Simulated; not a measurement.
# Single-point calculation of MoC63 (part 1 of 3)

System: MoC63 (defect cell, 64 atoms in the cell).
Method: DFT PBE, scalar-relativistic, plane waves, PAW, spin-polarised.

The structure derives from an entry of the Crystallography Open Database.

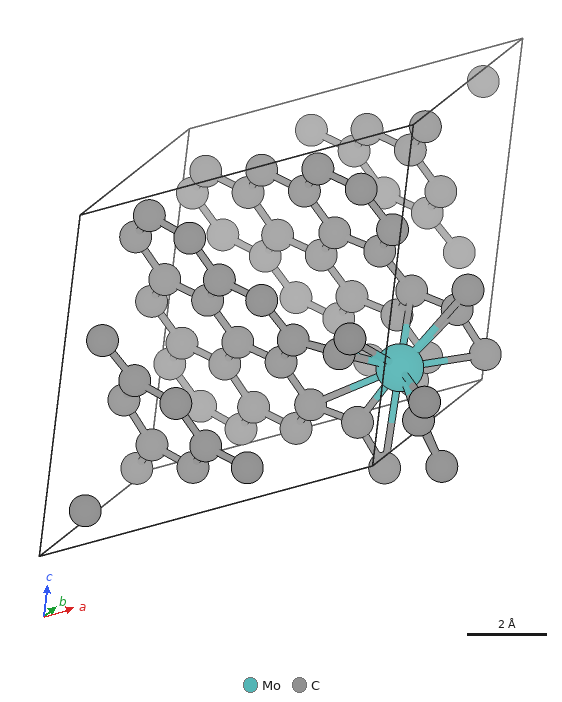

Fig. 1: The structure (ball-and-stick view of the cell of the calculation, seen slightly off an axis; bonded neighbours outside the cell are drawn too). An atom can appear more than once, as a periodic image.

The input
```yaml
crystal:
  lattice:
    - [-4.912115, -2.836011, 6.694023]
    - [4.912115, -2.836011, 6.694023]
    - [0.0, 5.672022, 6.694023]
  atoms:
    - { symbol: Mo, position: [0.9759177711, 0.2342598517, 0.2349809489], spin: 0.81 }
    - { symbol: C, position: [0.4233116489, 0.1683651109, 0.1689280068] }
    - { symbol: C, position: [0.6570791724, 0.4175050046, 0.1643845403] }
    - { symbol: C, position: [0.9224917101, 0.6695225504, 0.1690403221] }
    - { symbol: C, position: [0.6571134205, 0.1635831608, 0.4183695032] }
    - { symbol: C, position: [0.9262549336, 0.4241604189, 0.4247262073] }
    - { symbol: C, position: [0.9225425565, 0.1685278666, 0.6701468394] }
    - { symbol: C, position: [0.1779131306, 0.4237886559, 0.1723849161] }
    - { symbol: C, position: [0.4064258488, 0.6607015475, 0.1621724958] }
    - { symbol: C, position: [0.6695327592, 0.9155694061, 0.1662619941] }
    - { symbol: C, position: [0.1780199514, 0.1718835453, 0.4244617376] }
    - { symbol: C, position: [0.4092288213, 0.4135447092, 0.414411894] }
    - { symbol: C, position: [0.6689224698, 0.6652635931, 0.4157609182] }
    - { symbol: C, position: [0.9098994982, 0.9115233221, 0.4185950416] }
    - { symbol: C, position: [0.4063900491, 0.1612779305, 0.6615253775] }
    - { symbol: C, position: [0.6688975233, 0.4152045956, 0.6658036696] }
    - { symbol: C, position: [0.9071267434, 0.6604508875, 0.6613139638] }
    - { symbol: C, position: [0.6694755549, 0.1656598372, 0.9160822789] }
    - { symbol: C, position: [0.909840153, 0.4176786739, 0.9123311211] }
    - { symbol: C, position: [0.164405548, 0.9125610816, 0.1654689056] }
    - { symbol: C, position: [0.1596329355, 0.6635542283, 0.4145508678] }
    - { symbol: C, position: [0.4191411101, 0.9148755139, 0.4156553448] }
    - { symbol: C, position: [0.1595685686, 0.4136189919, 0.6643648134] }
    - { symbol: C, position: [0.4166061582, 0.6626301721, 0.6631817761] }
    - { symbol: C, position: [0.6553470348, 0.9094068173, 0.6612516774] }
    - { symbol: C, position: [0.1643575101, 0.1646063929, 0.9133941788] }
    - { symbol: C, position: [0.4190868536, 0.4150609913, 0.9153985605] }
    - { symbol: C, position: [0.6553409928, 0.6604322972, 0.9102496883] }
    - { symbol: C, position: [0.9196686237, 0.9155203752, 0.9160908455] }
    - { symbol: C, position: [0.1691310621, 0.9148571059, 0.6657279823] }
    - { symbol: C, position: [0.1690918671, 0.6651323339, 0.9154053192] }
    - { symbol: C, position: [0.4067338301, 0.9098283056, 0.9106770391] }
    - { symbol: C, position: [0.5867427169, 0.0826837009, 0.0832426308] }
    - { symbol: C, position: [0.8290291569, 0.3520365036, 0.0840077421], spin: 0.2 }
    - { symbol: C, position: [0.8290909104, 0.0831998496, 0.3529743542], spin: 0.2 }
    - { symbol: C, position: [0.0993831813, 0.08498712, 0.0858478316], spin: 0.2 }
    - { symbol: C, position: [0.340507934, 0.3356465072, 0.0857022517] }
    - { symbol: C, position: [0.5711703845, 0.5785157462, 0.077360849] }
    - { symbol: C, position: [0.8367224784, 0.8328430568, 0.0832898735] }
    - { symbol: C, position: [0.3405594233, 0.0851573689, 0.3362405841] }
    - { symbol: C, position: [0.5759050937, 0.3317687514, 0.3326068007] }
    - { symbol: C, position: [0.8392785667, 0.5867783196, 0.3364005402] }
    - { symbol: C, position: [0.5711798755, 0.0765217562, 0.5793537064] }
    - { symbol: C, position: [0.839309222, 0.3358724448, 0.5873774117] }
    - { symbol: C, position: [0.8366973061, 0.0827057028, 0.8333937364] }
    - { symbol: C, position: [0.0897353609, 0.5865034677, 0.0857539799] }
    - { symbol: C, position: [0.3247544512, 0.8260151882, 0.0779157634] }
    - { symbol: C, position: [0.0986333591, 0.3444305488, 0.3450138478] }
    - { symbol: C, position: [0.3257818105, 0.5798860868, 0.3306474229] }
    - { symbol: C, position: [0.5852052522, 0.8312498469, 0.3315093838] }
    - { symbol: C, position: [0.0898022241, 0.0852391505, 0.5871545155] }
    - { symbol: C, position: [0.325725365, 0.3297243341, 0.5806972019] }
    - { symbol: C, position: [0.5843791088, 0.5804812365, 0.5810349042] }
    - { symbol: C, position: [0.8225390612, 0.8253829254, 0.5792976568] }
    - { symbol: C, position: [0.3247145079, 0.0770413677, 0.8268522888] }
    - { symbol: C, position: [0.5851473071, 0.3309150679, 0.8317586538] }
    - { symbol: C, position: [0.822500879, 0.5784134003, 0.8262133407] }
    - { symbol: C, position: [0.0783519375, 0.830658148, 0.3331883512] }
    - { symbol: C, position: [0.075605399, 0.5797429327, 0.5806096639] }
    - { symbol: C, position: [0.334386747, 0.8303647469, 0.5809676381] }
    - { symbol: C, position: [0.0782976062, 0.3322952465, 0.8314769978] }
    - { symbol: C, position: [0.3343541428, 0.5803816982, 0.8308996568] }
    - { symbol: C, position: [0.5722784372, 0.826364592, 0.8272012678] }
    - { symbol: C, position: [0.0849198382, 0.8311960712, 0.8317635185] }
magnetization:
  spin_polarized: true
basis:
  ecutwfc: 420
  fft_grid_basis: typed
kpoints:
  mp_grid: { grid: [3, 3, 3] }
hamiltonian:
  xc: pbe
  pseudopotentials: { kind: paw }
scf:
  occupations: { method: gaussian, width: 0.05 }
output:
  forces: true
  stress: false
  eigenvalues: true
  bader: true
  write_density: true
  volumetric_format: npy
  populations: true
```

Launched with:
```bash
dft run input.yaml --threads 4 --pin off --max-ram 10240MiB --backend cpu --events-out ev --progress --plain --runs-dir out
```

What the program printed
```
Engine: dft, aarch64-unknown-linux-gnu
Pseudopotentials: kind: paw
Pseudopotential: Mo, paw, valence charge 14, recommended cutoff 420 eV (normal), Mo.paw
Pseudopotential: C, paw, valence charge 4, recommended cutoff 420 eV (normal), C.paw
Functional definition: PBE
  parameter kappa = 0.804
  parameter beta = 0.06672455060314922
  exchange = pbe_x(kappa = kappa, mu = beta*pi^2/3)
  correlation = pbe_c(beta = beta)
Crystal: 64 atoms, lattice volume = 559.519 Å³
Basis set: ecut = 420 eV, 10931 PW (Γ), exchange–correlation on 120×120×120 points (8 copies of the dense FFT grid, shifted against one another)
Bands: 198, of which v1, the nominal top of the filled ones, is band 133 counted from 1 (132 counted from 0)
Symmetry: 1 space group operations
Space group: P1 (ITA 1), of the structure as read, at distance tolerance 8.2e-5 Å
Magnetic group: BNS 1.1 (UNI 1), of the structure as read, at distance tolerance 8.2e-5 Å
k-points: 14 of 27 (time reversal used)
Non-local potential: Mo, projectors of the file, l = 0: 3, l = 1: 2, l = 2: 2, l = 3: 1
Non-local potential: C, projectors of the file, l = 0: 2, l = 1: 2, l = 2: 1
PAW form: soft (Blöchl's): semilocal exchange-correlation on the pseudo side does not see the compensation charge
PAW one-centre angular grid: Mo, 590 points (default); XC on 64 Gauss nodes
PAW one-centre angular grid: C, 110 points (default); XC on 64 Gauss nodes
Initial density: superposition of atomic densities (chi_scale 0.1, normalization cell, long waves kept (reshape's long-wave potential 0.14 eV rms))
Starting moments: Σ|m| = 1.41 μB on 4 of 64 sites
Initial wavefunctions: pseudopotential atomic-orbital guess
Functional: x = pbe(κ = 0.804, μ = 0.2195149727645171), c = pbe(β = 0.06672455060314922)
SCF iter   1: F=—  HF=-20769.105692 eV  |F-HF|=—  |Δ(HF+E_count)|=         —  Δρ=6.68e-2 (↑6.61e-2 ↓6.68e-2)  dr2=8.78e1  dr2_m=1.49e-1  M=1.443 μB ∫|m|=1.542 μB  β_m=0.30  ethr=3.10e-3  ⟨swp⟩=6.0  Hψ=24561  notcnv=0  defer=1087
Mixer restart at iter 1: flushing history
preconditioner: auto → Kerker (q_TF=auto, 2.410 Å⁻¹)  [metal: Δε(μ)=0.009 eV  Ē_g=15.938 eV  σ=0.050 eV  W_gap=0.10  n_scr=142 (ndim 8)  ℏωp=25.2 eV  f_vac=0.000  D(μ)=11.56/eV (n_scr^D=58)]
spin=Collinear: Kerker preconditioning applied to the charge; magnetization (m = ρ↑ − ρ↓) channel mixes plain (no charge-response kernel on spin).
SCF iter   2: F=—  HF=-20764.743837 eV  |F-HF|=—  |Δ(HF+E_count)|=    4.36e0  Δρ=5.00e-2 (↑4.93e-2 ↓5.00e-2)  dr2=5.19e1  dr2_m=1.61e-1  M=1.744 μB ∫|m|=1.930 μB  β_m=0.65  ethr=3.10e-3  ⟨swp⟩=2.2  Hψ=8618  notcnv=0  defer=1626
SCF iter   3: F=—  HF=-20757.731690 eV  |F-HF|=—  |Δ(HF+E_count)|=    7.01e0  Δρ=8.21e-3 (↑7.70e-3 ↓8.21e-3)  dr2=3.71e0  dr2_m=3.50e-3  M=2.001 μB ∫|m|=2.643 μB  β_m=0.82  ethr=3.10e-3  ⟨swp⟩=3.0  Hψ=9597  notcnv=0  defer=1625
SCF iter   4: F=—  HF=-20757.408184 eV  |F-HF|=—  |Δ(HF+E_count)|=   3.24e-1  Δρ=3.54e-3 (↑3.54e-3 ↓3.40e-3)  dr2=6.00e-1  dr2_m=2.17e-3  M=2.000 μB ∫|m|=2.720 μB  β_m=0.91  ethr=1.39e-3  ⟨swp⟩=2.0  Hψ=7745  notcnv=0  defer=1627
SCF iter   5: F=—  HF=-20757.501864 eV  |F-HF|=—  |Δ(HF+E_count)|=   9.37e-2  Δρ=1.77e-3 (↑1.77e-3 ↓1.77e-3)  dr2=9.67e-2  dr2_m=1.04e-4  M=2.000 μB ∫|m|=2.754 μB  β_m=0.95  ethr=2.26e-4  ⟨swp⟩=2.0  Hψ=8556  notcnv=0  defer=1627
preconditioner: auto → Resta (q_TF=auto, 2.410 Å⁻¹)  ε∞=3.6  [insulator: Δε(μ)=0.236 eV  Ē_g=15.524 eV  σ=0.050 eV  W_gap=1.00  n_scr=142 (ndim 8)  ℏωp=25.2 eV  f_vac=0.004  D(μ)=0.01/eV (n_scr^D=0)  ε∞_Penn≈3.6]
spin=Collinear: Resta preconditioning applied to the charge; magnetization (m = ρ↑ − ρ↓) channel mixes plain (no charge-response kernel on spin).
SCF iter   6: F=—  HF=-20757.518344 eV  |F-HF|=—  |Δ(HF+E_count)|=   1.65e-2  Δρ=1.05e-3 (↑1.05e-3 ↓9.37e-4)  dr2=2.38e-2  dr2_m=2.25e-4  M=1.999 μB ∫|m|=2.749 μB  β_m=0.88  ethr=3.64e-5  ⟨swp⟩=2.0  Hψ=9309  notcnv=0  defer=1627
SCF iter   7: F=—  HF=-20757.519137 eV  |F-HF|=—  |Δ(HF+E_count)|=   7.94e-4  Δρ=2.61e-4 (↑2.46e-4 ↓2.61e-4)  dr2=2.64e-3  dr2_m=1.18e-5  M=1.999 μB ∫|m|=2.739 μB  β_m=0.89  ethr=8.93e-6  ⟨swp⟩=2.0  Hψ=9110  notcnv=0  defer=1627
SCF iter   8: F=—  HF=-20757.519889 eV  |F-HF|=—  |Δ(HF+E_count)|=   7.51e-4  Δρ=8.99e-5 (↑8.99e-5 ↓8.69e-5)  dr2=2.90e-4  dr2_m=3.05e-6  M=1.999 μB ∫|m|=2.726 μB  β_m=0.90  ethr=9.93e-7  ⟨swp⟩=2.0  Hψ=7564  notcnv=0  defer=1627
SCF iter   9: F=—  HF=-20757.519958 eV  |F-HF|=—  |Δ(HF+E_count)|=   6.91e-5  Δρ=3.17e-5 (↑3.09e-5 ↓3.17e-5)  dr2=3.56e-5  dr2_m=8.70e-7  M=1.999 μB ∫|m|=2.720 μB  β_m=0.93  ethr=1.09e-7  ⟨swp⟩=2.0  Hψ=8427  notcnv=0  defer=1627
SCF iter  10: F=—  HF=-20757.519968 eV  |F-HF|=—  |Δ(HF+E_count)|=   1.06e-5  Δρ=1.71e-5 (↑1.71e-5 ↓1.34e-5)  dr2=6.76e-6  dr2_m=2.15e-7  M=1.999 μB ∫|m|=2.717 μB  β_m=0.87  ethr=1.34e-8  ⟨swp⟩=2.0  Hψ=9226  notcnv=0  defer=1627
SCF iter  11: F=—  HF=-20757.519970 eV  |F-HF|=—  |Δ(HF+E_count)|=   1.32e-6  Δρ=5.54e-6 (↑3.81e-6 ↓5.54e-6)  dr2=3.22e-7  dr2_m=6.05e-8  M=1.999 μB ∫|m|=2.715 μB  β_m=0.93  ethr=2.54e-9  ⟨swp⟩=2.0  Hψ=9240  notcnv=0  defer=1627
SCF iter  12: F=—  HF=-20757.519970 eV  |F-HF|=—  |Δ(HF+E_count)|=   3.75e-7  Δρ=2.54e-6 (↑2.54e-6 ↓1.70e-6)  dr2=5.64e-8  dr2_m=1.12e-8  M=1.999 μB ∫|m|=2.714 μB  β_m=0.92  ethr=1.21e-10  ⟨swp⟩=2.0  Hψ=9132  notcnv=0  defer=1627
SCF iter  13: F=—  HF=-20757.519970 eV  |F-HF|=—  |Δ(HF+E_count)|=   2.17e-8  Δρ=1.31e-6 (↑1.02e-6 ↓1.31e-6)  dr2=1.45e-8  dr2_m=3.53e-9  M=1.999 μB ∫|m|=2.713 μB  β_m=0.89  ethr=2.12e-11  ⟨swp⟩=23.1  Hψ=44785  notcnv=0
SCF iter  14: F=-20757.519970 eV  HF=-20757.519970 eV  |F-HF|=5.49e-10  |Δ(HF+E_count)|=   4.82e-9  Δρ=5.59e-7 (↑4.35e-7 ↓5.59e-7)  dr2=2.33e-9  dr2_m=9.65e-10  M=1.999 μB ∫|m|=2.713 μB  ethr=5.47e-12  ⟨swp⟩=3.0  Hψ=11632  notcnv=0
SCF 1 converged in 14 iterations: F = -20757.519970 eV  dr2 = 2.33e-9
  greatest PAW one-centre occupation: 0.999 electrons in one spin orbital (limit 2), on the Mo atom at site 0 (counted from 0), in its partial waves of l = 0
```

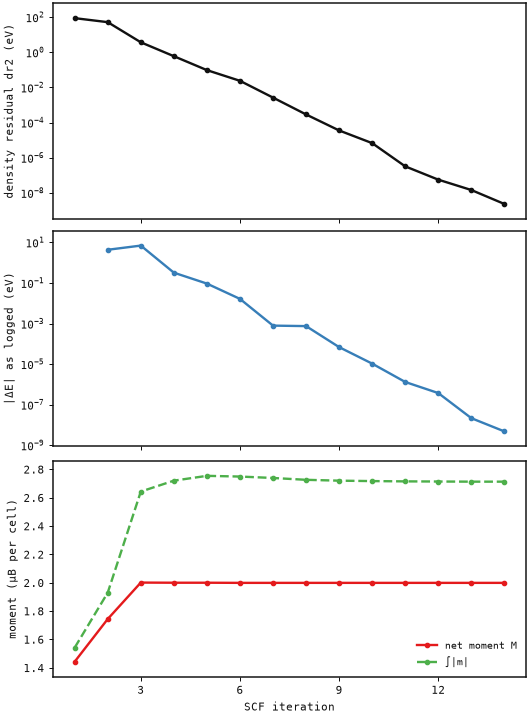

Fig. 2: Convergence of the self-consistent field: density residual dr2, size of the energy change and magnetic moment against the SCF iteration. The residual falls at every step. The net moment goes from 1.4 to 2.0 μB per cell.

```
SCF converged after 14 iterations
Magnetization: 1.9992 μB (133.9996 up, 132.0004 down)
Absolute magnetization: 2.7130 μB (∫|ρ↑−ρ↓|, with the PAW one-centre terms)
Spin contamination: 0.0440 ħ² per cell (⟨S²⟩ above its minimum at these occupations)
Per-site moments (μB) at R_I (Å): [(0.8091420542874251, 0.7979604832247252), (0.00502055098569253, 0.5832671185664468), (0.02251873068008143, 0.5782369755782228), (0.005362553502005136, 0.5832151456177398), (0.022514856473541792, 0.5782642737904744), (0.0036179518809638356, 0.5865905810516613), (0.005374679662912608, 0.5832398071224701), (0.0036651850581405796, 0.5859256130985199), (0.009865534573341685, 0.5808746773000864), (0.0043500295865724035, 0.5839988073837316), (0.003672485821223587, 0.5859683335988116), (0.00800346289041718, 0.5814028358088952), (0.004535483706125256, 0.5842649747909583), (0.02248314818556686, 0.5780194710814709), (0.009870502329754244, 0.5808951445017928), (0.004534217586291668, 0.5843166014779775), (0.009751317254006608, 0.5808325504509189), (0.004348446262960391, 0.5840226255906378), (0.02248929321135024, 0.5780374284485511), (0.023044097974316946, 0.5785111939057802), (0.00790197108389168, 0.5813742986977574), (0.004218611671526429, 0.5842310120372322), (0.007907684581672845, 0.5813399064855997), (0.0035995204280641242, 0.5848208995594016), (0.015594272547402522, 0.5825994351085633), (0.02304506235520054, 0.5785506441720223), (0.004213974998289389, 0.5842824812873377), (0.015599861033236911, 0.5825591720324832), (0.004150625521525121, 0.5840131145353998), (0.004151376134526151, 0.584386046581321), (0.0041484213747799235, 0.5843860772616215), (0.015727939681961376, 0.5826338525818437), (-0.0012964305622609434, 0.5832671185664468), (-0.02897103794387286, 0.5780374284485511), (-0.02896398523972331, 0.5780194710814709), (-0.029284447766557378, 0.5785111939057802), (-0.0010320989810454289, 0.5842824812873377), (-0.0034708539857372257, 0.5799635531896794), (-0.0010065736924225676, 0.5832151456177398), (-0.0010385048068723521, 0.5842310120372322), (-0.009193042446736308, 0.5814028358088952), (-0.0005613628185043141, 0.5842649747909583), (-0.003473002820560727, 0.5799886422162414), (-0.0005630647517655941, 0.5843166014779775), (-0.0010071671121929563, 0.5832398071224701), (-0.0009265793433005258, 0.5843860772616215), (-0.0038731818245603712, 0.5800877954828494), (-0.0027593508744823436, 0.5907377575628107), (-0.005988470390090245, 0.5833882554896215), (-0.0012123096452664067, 0.5839988073837316), (-0.0009357588469379311, 0.584386046581321), (-0.005987303029214515, 0.5833548898136816), (-0.0012776777874333204, 0.5848208995594016), (-0.003704966374200755, 0.5800509110529155), (-0.003867203074948697, 0.5801159671114974), (-0.001215426261624836, 0.5840226255906378), (-0.0036955960687334627, 0.5800620528683967), (-0.00926625856508278, 0.5813742986977574), (-0.0058083501093615705, 0.5833463107397607), (-0.001528873151394032, 0.5847556745847422), (-0.00926446573916791, 0.5813399064855997), (-0.0015272882666045814, 0.5847750996048888), (-0.007130913000067551, 0.5825591720324832), (-0.0012953765430230785, 0.5840131145353998)]
Free energy (F): -20757.519970 eV
Harris-Foulkes:  -20757.519970 eV  (|F-HF|=5.49e-10)
Internal energy: -20757.519886 eV  (E = F + TS)
E sigma→0 (E₀):  -20757.519928 eV
Entropy (-TS):   -0.000085 eV (-0.001 meV/atom)
Fermi energy:    7.693374 eV
--- Per-component energies (eV) ---
  E_band       = -622.977523
  E_kinetic    = 6210.771973
  E_local      = -11102.627849  (includes V_loc(G=0)·N_el)
  E_nonlocal   = 1875.376364
  E_hartree    = 3480.038982
  E_xc         = -3218.997853
  E_vxc        = -3988.452822  (∫ρ·V_xc dr)
  E_paw        = -9464.308341  (= ΣΔE_a)
  E_vpaw       = -578.124547  (= ΣTr[D̂ρ^β])
  E_aug_tail   = 0.000565  (compensation charges beyond the density's cutoff)
  E_ewald      = -8537.773726
  E_smearing   = -0.000085  (= −TS)
  E_closure    = 0.000000  (closes the sum)
  Σ components = -20757.519970   (vs F -20757.519970, Δ=0.00e0)
--- Forces (eV/Å), atoms counted from 1 ---
  atom   1  Mo    -0.00408742     0.00137500     0.03245545
  atom   2  C     -0.00323220    -0.00222556     0.00421046
  atom   3  C     -0.00174038     0.00335719    -0.00127517
  atom   4  C      0.00230496    -0.00211715     0.00591681
  atom   5  C     -0.00361221     0.00135777    -0.00369737
  atom   6  C      0.00361991     0.00274198     0.00702310
  atom   7  C     -0.00041839     0.00483013    -0.00093915
  atom   8  C      0.00041010     0.00122179     0.00558272
  atom   9  C     -0.00026301     0.00063390    -0.00005768
  atom  10  C      0.00032726     0.00408655     0.00031557
  atom  11  C      0.00279581    -0.00050517    -0.00844184
  atom  12  C     -0.00010250    -0.00190100     0.00054775
  atom  13  C     -0.00024632     0.00410010    -0.00105404
  atom  14  C      0.00485668     0.00208444    -0.00430578
  atom  15  C     -0.00119137    -0.00042913    -0.00048864
  atom  16  C     -0.00349476    -0.00058876    -0.00004352
  atom  17  C      0.00159706     0.00026593    -0.00058811
  atom  18  C      0.00329815    -0.00350659     0.00445735
  atom  19  C      0.00714481     0.00407057    -0.00333309
  atom  20  C      0.00121870     0.00326874    -0.00103485
  atom  21  C      0.00016750    -0.00104456     0.00073823
  atom  22  C     -0.00071266     0.00254726     0.00038744
  atom  23  C      0.00094363    -0.00448374     0.00795588
  atom  24  C     -0.00147487     0.00166897    -0.00594374
  atom  25  C     -0.00057647     0.00383631    -0.00047030
  atom  26  C     -0.00525108     0.00323760    -0.00160298
  atom  27  C      0.00004743     0.00097107     0.00026265
  atom  28  C     -0.00227198     0.00106700    -0.00576293
  atom  29  C     -0.00351425    -0.00407818     0.00439678
  atom  30  C      0.00184808    -0.00007116    -0.00034925
  atom  31  C     -0.00223755    -0.00077903    -0.00131646
  atom  32  C      0.00147191     0.00100682    -0.00488900
  atom  33  C      0.00339810     0.00189858    -0.00385955
  atom  34  C      0.00536897    -0.00720636    -0.00656962
  atom  35  C      0.00072114     0.00196153    -0.00620859
  atom  36  C     -0.00629428    -0.00759233    -0.00614865
  atom  37  C     -0.00347274    -0.00193276    -0.00470794
  atom  38  C      0.00021771     0.00117959     0.00910595
  atom  39  C     -0.00304530     0.00167551    -0.00250400
  atom  40  C      0.00321231    -0.00025737     0.00054410
  atom  41  C      0.00533793     0.00330808    -0.00971814
  atom  42  C     -0.00524069    -0.00060702    -0.00266336
  atom  43  C      0.00254099    -0.00038544     0.00801043
  atom  44  C     -0.00062134    -0.00161652    -0.00587155
  atom  45  C     -0.00007477    -0.00503845     0.00304916
  atom  46  C      0.00271259    -0.00098577    -0.00570896
  atom  47  C      0.00022969     0.00072687     0.00768289
  atom  48  C     -0.00052616    -0.00242428     0.00688453
  atom  49  C      0.00026425    -0.00211424    -0.00629939
  atom  50  C      0.00028767    -0.00107427     0.00128746
  atom  51  C     -0.00008906    -0.00105194    -0.00366707
  atom  52  C      0.00018849     0.00020843    -0.00009678
  atom  53  C      0.00182529    -0.00111345    -0.00047479
  atom  54  C     -0.00160951    -0.00045294     0.00671813
  atom  55  C      0.00049425    -0.00169738     0.00788294
  atom  56  C     -0.00233432     0.00258744     0.00353131
  atom  57  C     -0.00070486    -0.00187078     0.00891288
  atom  58  C     -0.00403749     0.00281720    -0.00903909
  atom  59  C     -0.00005210     0.00033579     0.00045026
  atom  60  C     -0.00024197    -0.00098827    -0.00061087
  atom  61  C      0.00015377    -0.00401088    -0.01301850
  atom  62  C      0.00086271    -0.00050019     0.00004793
  atom  63  C      0.00145045    -0.00150107    -0.00871883
```

Time and hardware: the run behind this (64 atoms in its input) needed 17 min on 4 threads of Arm Neoverse N1, with a peak memory of 3.7 GiB. The host was shared, and the program was a development build.
